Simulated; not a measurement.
# Optical response of CsLiMoO₄

CsLiMoO₄, cubic, space group F4̄3m (No. 216); a = 8.403 Å. The run used PBEsol and spin–orbit coupling, from independent transitions between the bands, on a mesh of 6 × 6 × 6 k-points with the bands interpolated in between, with Gaussian lines of 0.17 eV full width.

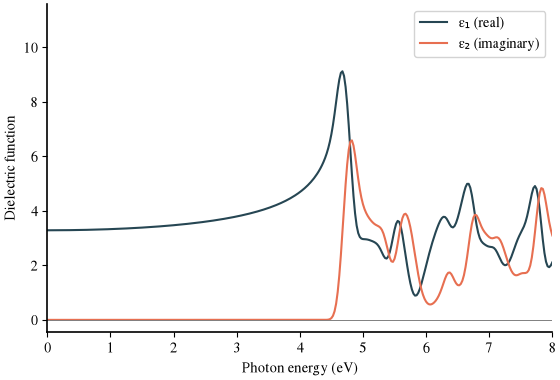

With the ions held still, the dielectric constant at zero frequency is 3.29; its root, 1.81, is the refractive index between the lattice vibrations and the gap. ε₂ is largest at 4.8 eV, where it reaches 6.59, with further clear peaks at 5.7, 6.8 and 7.8 eV. ε₁ stays positive throughout the range shown. The smallest vertical gap is 4.64 eV; what little ε₂ shows below it comes from the line width.

No excitons are included, and in a crystal with so wide a gap they dominate the measured onset. Local fields are left out too. PBEsol as a rule gives too small a gap, so direct absorption probably starts at a higher energy in the real crystal. The run says nothing on whether this crystal structure is the stable one.

Unless a measurement is named, the values are calculated.

Cost of the run (SCF, optical response and bands, PBEsol, spin-orbit, CsLiMoO4, 7 atoms, k-mesh 5×5×5, cutoff 420 eV, dense mesh 6×6×6): 84 s of wall time on 8 threads of Arm Neoverse V2, shared host.
